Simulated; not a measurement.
# GdAlNi₄: which moments are parallel?

GdAlNi₄ in the hexagonal space group P6̄m2. Collinear spins, LDA+U. Arrows show the moments; their direction in space is only a way to draw them. Other atoms are drawn small. Thin lines mark a cell that repeats in the calculation.

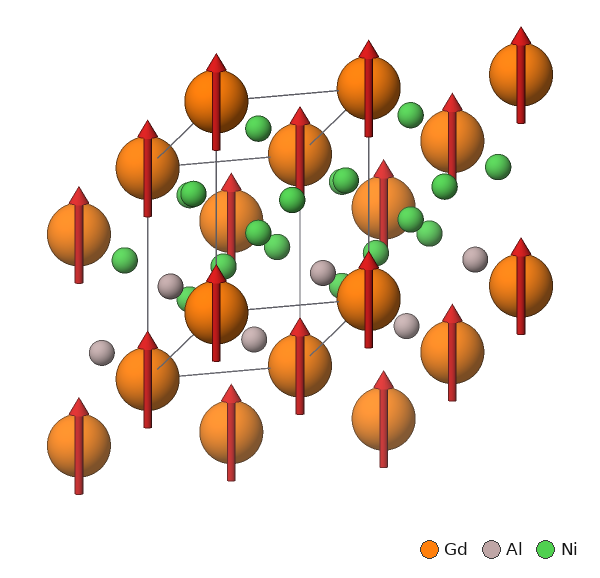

The Gd atoms carry 7.04 μB each, as the program attributes them to the atoms. The cell that ran holds one such atom, so the moments of all Gd atoms are parallel by construction. One run doesn't tell whether another order has a lower energy.

Measured cost: 89 s on 4 threads of Arm Neoverse V1, shared host (SCF, LDA+U, spin-polarised, GdAlNi4, 6 atoms, k-mesh 10×10×12, cutoff 420 eV).
